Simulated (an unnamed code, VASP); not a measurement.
## Cross-check of CaZn2P2 between VASP and the unnamed code

Wanted: the spread between two codes on one cell, functional and k mesh.

Method: plane waves, with VASP 6.6.1 beside it; single point at LDA, in the unnamed code.

## 1. The structure

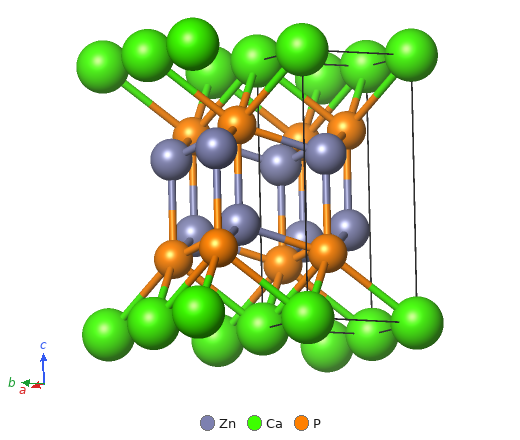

The cell as given, from a free direction (zinc blue, calcium green, phosphorus orange). 2×2×1 cells are drawn. Bonds to atoms that aren't drawn are left out. Some periodic images of atoms are drawn too.

## 2. VASP: single point, LDA

A single point gives forces, pressure and levels at one fixed geometry, so differences don't come from the geometry; what else differs is listed under the comparison.

Lines of VASP's logs that name or quote its potential files are left out.

INCAR reads:

```
SYSTEM = CaZn2P2
PREC = Accurate
ENCUT = 400
EDIFF = 1E-07
NELM = 100
ISMEAR = 0
SIGMA = 0.01
LREAL = .FALSE.
ALGO = Normal
GGA = CA
NBANDS = 28
LORBIT = 11
LWAVE = .FALSE.
LCHARG = .FALSE.
KPAR = 2
```

POSCAR reads:

```
CaZn2P2
1.0
    4.0380000000      0.0000000000      0.0000000000
   -2.0190000000      3.4970105805      0.0000000000
    0.0000000000      0.0000000000      6.8360000000
Zn Ca P
2 1 2
Direct
    0.6666666667      0.3333333333      0.3682000000
    0.3333333333      0.6666666667      0.6318000000
    0.0000000000      0.0000000000      0.0000000000
    0.6666666667      0.3333333333      0.7394000000
    0.3333333333      0.6666666667      0.2606000000
```

KPOINTS reads:

```
Automatic mesh
0
Gamma
5 5 3
0 0 0
```

The projector-augmented-wave data sets are Zn, Ca_sv and P (PBE family, release 64).

Launch:

```sh
> mpirun -np 2 vasp_std
```

Numbers of over 12 decimals in the logs are rounded to 6 here.

The program printed:

```text
[banner, memory and clock lines left out]
running    2 mpi-ranks, on    1 nodes
 distrk:  each k-point on    1 cores,    2 groups
 distr:  one band on    1 cores,    1 groups

 POSCAR found type information on POSCAR ZnCaP
 POSCAR found :  3 types and       5 ions
|                                                                             |
|               ----> ADVICE to this user running VASP <----                  |
|                                                                             |
|     You enforced a specific xc type in the INCAR file but a different       |
|     [... a line on the potential file left out ...]
|     I HOPE YOU KNOW WHAT YOU ARE DOING!                                     |
|                                                                             |

 LDA part: xc-table for (Slater(with rela. corr.)+CA(PZ))
 , standard interpolation
 POSCAR, INCAR and KPOINTS ok, starting setup
 FFT: planning ... GRIDC
 FFT: planning ... GRID_SOFT
 FFT: planning ... GRID
 WAVECAR not read
 entering main loop
       N       E                     dE             d eps       ncg     rms          rms(c)
DAV:   1     0.273770364062E+03    0.27377E+03   -0.17970E+04   672   0.153E+03
DAV:   2    -0.190518875350E+01   -0.27568E+03   -0.26849E+03   680   0.354E+02
DAV:   3    -0.224112275485E+02   -0.20506E+02   -0.20232E+02   808   0.104E+02
DAV:   4    -0.232204807324E+02   -0.80925E+00   -0.80641E+00  1112   0.167E+01
DAV:   5    -0.232334110707E+02   -0.12930E-01   -0.12923E-01   912   0.192E+00    0.752E+00
DAV:   6    -0.216706785198E+02    0.15627E+01   -0.71941E+00   856   0.565E+01    0.632E+00
DAV:   7    -0.216929301251E+02   -0.22252E-01   -0.23657E+00   748   0.112E+01    0.317E+00
DAV:   8    -0.216768495841E+02    0.16081E-01   -0.90305E-02  1048   0.299E+00    0.116E+00
DAV:   9    -0.216726558871E+02    0.41937E-02   -0.16343E-02   884   0.182E+00    0.141E-01
DAV:  10    -0.216727278910E+02   -0.72004E-04   -0.13476E-03   840   0.268E-01    0.949E-02
DAV:  11    -0.216727440283E+02   -0.16137E-04   -0.13960E-04  1108   0.650E-02    0.338E-02
DAV:  12    -0.216727479307E+02   -0.39024E-05   -0.18922E-05   904   0.364E-02    0.860E-03
DAV:  13    -0.216727471344E+02    0.79636E-06   -0.32906E-06   936   0.115E-02    0.294E-03
DAV:  14    -0.216727471012E+02    0.33127E-07   -0.10150E-06   832   0.542E-03    0.104E-03
DAV:  15    -0.216727470922E+02    0.90249E-08   -0.19584E-07   576   0.414E-03
   1 F= -.21672747E+02 E0= -.21672747E+02  d E =-.154787E-34
```

Parts of OUTCAR (step 2):

```text
ion  position               nearest neighbor table
   1  0.667  0.333  0.368-   5 2.44   5 2.44   5 2.44   4 2.54   2 2.95   2 2.95   2 2.95
   2  0.333  0.667  0.632-   4 2.44   4 2.44   4 2.44   5 2.54   1 2.95   1 2.95   1 2.95
   3  0.000  0.000  0.000-   4 2.93   5 2.93   4 2.93   5 2.93   4 2.93   5 2.93
   4  0.667  0.333  0.739-   2 2.44   2 2.44   2 2.44   1 2.54   3 2.93   3 2.93   3 2.93
   5  0.333  0.667  0.261-   1 2.44   1 2.44   1 2.44   2 2.54   3 2.93   3 2.93   3 2.93

  LATTYP: Found a hexagonal cell.
 ALAT       =     4.0380000000
 C/A-ratio  =     1.6929172858

 Subroutine GETGRP returns: Found 12 space group operations
 (whereof 12 operations were pure point group operations)

The static configuration has the point symmetry D_3d.

 Found     12 irreducible k-points:

   k-points           NKPTS =     12   k-points in BZ     NKDIM =     12   number of bands    NBANDS=     28

   dimension x,y,z NGX =    28 NGY =   28 NGZ =   48
   dimension x,y,z NGXF=    56 NGYF=   56 NGZF=   96

   ENCUT  =  400.0 eV  29.40 Ry    5.42 a.u.   6.58  6.58 11.15*2*pi/ulx,y,z

   NELECT =      44.0000    total number of electrons

 k-points in reciprocal lattice and weights: Automatic mesh
   0.00000000  0.00000000  0.00000000       0.013
   0.20000000 -0.00000000  0.00000000       0.080
   0.40000000 -0.00000000  0.00000000       0.080
   0.20000000  0.20000000  0.00000000       0.080
   0.40000000  0.20000000  0.00000000       0.080
   0.00000000  0.00000000  0.33333333       0.027
   0.20000000 -0.00000000  0.33333333       0.080
   0.00000000  0.20000000  0.33333333       0.080
   0.40000000 -0.00000000  0.33333333       0.080
   0.00000000  0.40000000  0.33333333       0.080
   0.20000000  0.20000000  0.33333333       0.160
   0.40000000  0.20000000  0.33333333       0.160

 average (electrostatic) potential at core
       1 -35.1261       2 -35.1261       3 -45.1980       4 -83.8405       5 -83.8405

 E-fermi :   3.9905

 k-point     1 :       0.0000    0.0000    0.0000
  band No.  band energies     occupation
    ...
     18       2.5532      2.00000
     19       2.5532      2.00000
     20       3.8182      2.00000
     21       3.9060      2.00000
     22       3.9060      2.00000
     23       4.7602      0.00000
     24       5.4363      0.00000
     25       6.0254      0.00000
     26       6.4996      0.00000
     27       6.4996      0.00000
    ...

 k-point     2 :       0.2000   -0.0000    0.0000
  band No.  band energies     occupation
    ...
     18       0.6142      2.00000
     19       1.7891      2.00000
     20       2.1384      2.00000
     21       3.1773      2.00000
     22       3.2002      2.00000
     23       5.4697      0.00000
     24       6.0430      0.00000
     25       6.9610      0.00000
     26       7.1464      0.00000
     27       7.2239      0.00000
    ...

 k-point     3 :       0.4000   -0.0000    0.0000
  band No.  band energies     occupation
    ...
     18      -0.4659      2.00000
     19       0.4494      2.00000
     20       1.5340      2.00000
     21       1.9817      2.00000
     22       2.5116      2.00000
     23       4.7529      0.00000
     24       6.5905      0.00000
     25       6.9148      0.00000
     26       8.0188      0.00000
     27       8.0709      0.00000
    ...

  Total       -3.2590456     -3.2590456     -3.3298757      0.0000000      0.0000000      0.0000000
  in kB      -54.0923316    -54.0923316    -55.2679419      0.0000000      0.0000000      0.0000000
  external PRESSURE =     -54.4842017 kB  Pullay stress =       0.0000000 kB

  energy-cutoff  :      400.00
  volume of cell :       96.53
      direct lattice vectors                 reciprocal lattice vectors
     4.038000000  0.000000000  0.000000000     0.247647350  0.142979264  0.000000000
    -2.019000000  3.497010581  0.000000000     0.000000000  0.285958529  0.000000000
     0.000000000  0.000000000  6.836000000     0.000000000  0.000000000  0.146284377

 POSITION                                       TOTAL-FORCE (eV/Angst)
 -----------------------------------------------------------------------------------
      2.01900      1.16567      2.51702         0.000000      0.000000     -0.024502
     -0.00000      2.33134      4.31898        -0.000000      0.000000      0.024502
      0.00000      0.00000      0.00000        -0.000000      0.000000      0.000000
      2.01900      1.16567      5.05454        -0.000000      0.000000     -0.224487
     -0.00000      2.33134      1.78146        -0.000000      0.000000      0.224487
 -----------------------------------------------------------------------------------
    total drift:                                0.000000     -0.000000      0.000000

  FREE ENERGIE OF THE ION-ELECTRON SYSTEM (eV)
  ---------------------------------------------------
  free  energy   TOTEN  =       -21.6727470922 eV

  energy  without entropy=      -21.6727470922  energy(sigma->0) =      -21.67274709

 total charge
# of ion       s       p       d       tot
------------------------------------------
    1        0.553   0.488   9.768  10.809
    2        0.553   0.488   9.768  10.809
    3        2.033   5.840   0.284   8.157
    4        1.010   1.502   0.000   2.512
    5        1.010   1.502   0.000   2.512
--------------------------------------------------
tot          5.160   9.820  19.821  34.801

[... 3 further parts left out ...]
```

The run ends at a pressure of -5.45 GPa, with forces up to 0.22 eV/Å.

## 3. The unnamed code: single point, LDA

The unnamed code runs on its default PAW (the set named soft_2) files.

The same cell, functional (in two slightly different forms), mesh and smearing now go to the unnamed code, which takes its cutoff from its data sets.

input.yaml reads:

```yaml
crystal:
  lattice:
    - [4.038, 0.0, 0.0]
    - [-2.019, 3.4970105805, 0.0]
    - [0.0, 0.0, 6.836]
  atoms:
    - { symbol: Zn, position: [0.6666666667, 0.3333333333, 0.3682] }
    - { symbol: Zn, position: [0.3333333333, 0.6666666667, 0.6318] }
    - { symbol: Ca, position: [0.0, 0.0, 0.0] }
    - { symbol: P, position: [0.6666666667, 0.3333333333, 0.7394] }
    - { symbol: P, position: [0.3333333333, 0.6666666667, 0.2606] }
hamiltonian:
  xc: lda
  pseudopotentials: { kind: paw }
kpoints:
  mp_grid: { grid: [5, 5, 3] }
scf:
  occupations: { method: gaussian, width: 0.01 }
  n_extra_bands: 5
output:
  forces: true
  stress: true
  eigenvalues: true
```

Launch:

```sh
> dft run input.yaml --threads 2 --pin off --max-ram 4608MiB --backend cpu --events-out ev --progress --plain --runs-dir out
```

The program printed:

```text
scf.n_extra_bands = 5 over 22 filled bands (N_el = 44.0): the run solves 27 bands
Engine: dft, aarch64-unknown-linux-gnu
Pseudopotentials: kind: paw
Pseudopotential: Zn, paw, valence charge 12, recommended cutoff 420 eV (normal), Zn.paw
Pseudopotential: Ca, paw, valence charge 10, recommended cutoff 420 eV (normal), Ca.paw
Pseudopotential: P, paw, valence charge 5, recommended cutoff 420 eV (normal), P.paw
Functional definition: SPW92
  exchange = slater_x
  correlation = pw_c
Crystal: 5 atoms, lattice volume = 96.531 Å³
Basis set: ecut = 420 eV, 1883 PW (Γ)
Bands: 27, of which v1, the nominal top of the filled ones, is band 22 counted from 1 (21 counted from 0)
Symmetry: 12 space group operations
Space group: P-3m1 (ITA 164), of the structure as read, at distance tolerance 4.6e-5 Å
k-points: 12 of 75
Non-local potential: Zn, projectors of the file, l = 0: 2, l = 1: 2, l = 2: 3, l = 3: 1
Non-local potential: Ca, projectors of the file, l = 0: 3, l = 1: 2, l = 2: 2
Non-local potential: P, projectors of the file, l = 0: 2, l = 1: 2, l = 2: 2
PAW form: soft (Blöchl's): semilocal exchange-correlation on the pseudo side does not see the compensation charge
PAW frozen core: Zn, regenerated for the run's functional, and the local potential with it (the file was generated under x = pbe(κ = 0.804, μ = 0.219515), c = pbe(β = 0.066725))
PAW frozen core: Ca, regenerated for the run's functional, and the local potential with it (the file was generated under x = pbe(κ = 0.804, μ = 0.219515), c = pbe(β = 0.066725))
PAW frozen core: P, regenerated for the run's functional, and the local potential with it (the file was generated under x = pbe(κ = 0.804, μ = 0.219515), c = pbe(β = 0.066725))
PAW one-centre angular grid: Zn, 590 points (default); XC on 64 Gauss nodes
PAW one-centre angular grid: Ca, 110 points (default); XC on 64 Gauss nodes
PAW one-centre angular grid: P, 110 points (default); XC on 64 Gauss nodes
Initial density: superposition of atomic densities (neutral atoms: chi_scale 0, normalization atom), corrected by the library's trained network
Initial wavefunctions: pseudopotential atomic-orbital guess
Functional: x = slater, c = lda
SCF iter   1: F=—  HF=-9720.609554 eV  |F-HF|=—  |Δ(HF+E_count)|=         —  Δρ=5.92e-3  dr2=3.38e-2  ethr=1.77e-3  ⟨swp⟩=10.2  Hψ=1934  notcnv=0
preconditioner: auto → Resta (q_TF=auto, 2.393 Å⁻¹)  ε∞=5.7  [insulator: Δε(μ)=0.761 eV  Ē_g=11.243 eV  σ=0.010 eV  W_gap=1.00  n_scr=22 (ndim 8)  ℏωp=24.5 eV  f_vac=0.008  D(μ)=0.00/eV (n_scr^D=0)  ε∞_Penn≈5.7]
SCF iter   2: F=—  HF=-9720.601177 eV  |F-HF|=—  |Δ(HF+E_count)|=   8.38e-3  Δρ=2.99e-3  dr2=9.15e-3  ethr=7.67e-5  ⟨swp⟩=3.0  Hψ=617  notcnv=0  defer=12
SCF iter   3: F=—  HF=-9720.599578 eV  |F-HF|=—  |Δ(HF+E_count)|=   1.60e-3  Δρ=1.73e-3  dr2=1.53e-3  ethr=2.08e-5  ⟨swp⟩=3.2  Hψ=591  notcnv=0  defer=12
SCF iter   4: F=—  HF=-9720.598810 eV  |F-HF|=—  |Δ(HF+E_count)|=   7.68e-4  Δρ=3.89e-4  dr2=1.05e-4  ethr=3.49e-6  ⟨swp⟩=2.1  Hψ=561  notcnv=0  defer=12
SCF iter   5: F=—  HF=-9720.598788 eV  |F-HF|=—  |Δ(HF+E_count)|=   2.14e-5  Δρ=1.19e-4  dr2=1.70e-5  ethr=2.38e-7  ⟨swp⟩=2.0  Hψ=517  notcnv=0  defer=12
SCF iter   6: F=—  HF=-9720.598783 eV  |F-HF|=—  |Δ(HF+E_count)|=   5.11e-6  Δρ=3.41e-5  dr2=1.49e-6  ethr=3.86e-8  ⟨swp⟩=2.0  Hψ=344  notcnv=0  defer=12
SCF iter   7: F=-9720.598784 eV  HF=-9720.598784 eV  |F-HF|=2.05e-8  |Δ(HF+E_count)|=   3.15e-7  Δρ=7.03e-6  dr2=7.30e-8  ethr=2.27e-10  ⟨swp⟩=8.8  Hψ=1718  notcnv=0
SCF 1 converged in 7 iterations: F = -9720.598784 eV  dr2 = 7.30e-8
  greatest PAW one-centre occupation: 0.996 electrons in one spin orbital (limit 2), on the Ca atom at site 2 (counted from 0), in its partial waves of l = 0
SCF converged after 7 iterations
Free energy (F): -9720.598784 eV
Harris-Foulkes:  -9720.598784 eV  (|F-HF|=2.05e-8)
Internal energy: -9720.598784 eV  (E = F + TS)
E sigma→0 (E₀):  -9720.598784 eV
Fermi energy:    8.511937 eV
--- Per-component energies (eV) ---
  E_band       = -77.756092
  E_kinetic    = 681.829733
  E_local      = -4644.916901  (includes V_loc(G=0)·N_el)
  E_nonlocal   = 1367.996132
  E_hartree    = 1896.298789
  E_xc         = -529.966697
  E_vxc        = -400.549121  (∫ρ·V_xc dr)
  E_paw        = -5406.466165  (= ΣΔE_a)
  E_vpaw       = -874.706969  (= ΣTr[D̂ρ^β])
  E_aug_tail   = -0.000754  (compensation charges beyond the density's cutoff)
  E_ewald      = -3089.005072
  E_core_change = 3.632151  (= ΣΔE_core)
  E_smearing   = -0.000000  (= −TS)
  E_closure    = -0.000000  (closes the sum)
  Σ components = -9720.598784   (vs F -9720.598784, Δ=0.00e0)
--- Forces (eV/Å), atoms counted from 1 ---
  atom   1  Zn     0.00000000     0.00000000    -0.02552855
  atom   2  Zn     0.00000000    -0.00000000     0.02552855
  atom   3  Ca     0.00000000     0.00000000     0.00000000
  atom   4  P      0.00000000     0.00000000    -0.24509329
  atom   5  P     -0.00000000    -0.00000000     0.24509329
  max |Σ_I F_I| component: 1.85e-17 eV/Å
--- Stress (GPa, compression-positive) ---
       -5.612570       0.000000      -0.000000
        0.000000      -5.612570      -0.000000
       -0.000000       0.000000      -5.673232
  P = ⅓ Tr σ = -5.6328 GPa (-56.328 kbar)
--- Band table (eV; the first three rows and the last of 12) ---
  k-point 0: bands = [... 18 lower, 6.7514, 8.0095, 8.0957, 8.0957, 8.9281, 9.6060, 10.2107, 10.6879, ... 1 higher]
  k-point 1: bands = [... 18 lower, 7.0003, 7.0003, 7.6354, 7.6354, 8.9633, 10.1571, 10.7638, 10.7638, ... 1 higher]
  k-point 2: bands = [... 18 lower, 5.9789, 6.3359, 7.3718, 7.3944, 9.6572, 10.2221, 11.1414, 11.3312, ... 1 higher]
  k-point 11: bands = [... 18 lower, 4.4272, 5.4294, 5.9007, 6.3869, 9.9177, 10.4289, 11.4072, 11.6554, ... 1 higher]
```

The job ended after 2.1 s (2 threads of Arm Neoverse V1, shared host; peak memory 0.35 GiB; 3.4 s of CPU time).

The run ends at a pressure of -5.63 GPa, with forces up to 0.25 eV/Å.

## 4. Differences

Known differences besides the PAW data sets themselves: the two LDA forms differ slightly; the cutoff is 420 eV in the unnamed code and 400 eV in VASP; the unnamed code makes its cores anew for this functional, VASP keeps those of its PBE data sets. Total energies have different zeros and are not compared.

Both answers:

```
              quantity  unnamed  VASP  difference
        pressure (GPa)   -5.63  -5.45       -0.18
gap on the k mesh (eV)   0.832  0.847      -0.015
```

Forces (eV/Å; atoms numbered as in POSCAR):

```
atom       unnamed x, y, z          VASP x, y, z
 Zn1  0.000, 0.000, -0.026  0.000, 0.000, -0.025
 Zn2   0.000, 0.000, 0.026   0.000, 0.000, 0.025
 Ca3   0.000, 0.000, 0.000   0.000, 0.000, 0.000
  P4  0.000, 0.000, -0.245  0.000, 0.000, -0.224
  P5   0.000, 0.000, 0.245   0.000, 0.000, 0.224
```

The forces differ by 7.5 meV/Å r.m.s., which is 9.1 % of the r.m.s. force of 0.08 eV/Å (both taken over all components). The unnamed code's pressure holds a Pulay correction of 0.04 GPa; VASP's holds none.

## 5. Summary of results

| Quantity | Value |
| --- | --- |
| r.m.s. force difference (single point, LDA) | 7.5 meV/Å |

The r.m.s. force difference is 7.5 meV/Å (single point, LDA), within the 12 meV/Å picked in this series as the mark of a large difference. Differences of this kind measure data sets and numerical settings, not the functional's error against experiment.

[Lines on the potential files, build, host, timing and source positions are cut from VASP's logs without a mark.]

[Logs are printed without paths, hosts, clocks, repeated set-up lines and the standing remarks that a program may print on its own settings, such as how far it seeks lower states.]

[Hosts, paths, dates, database ids (printed as entryN), source tags and the programs' standing remarks are cut or masked in the printed files.]
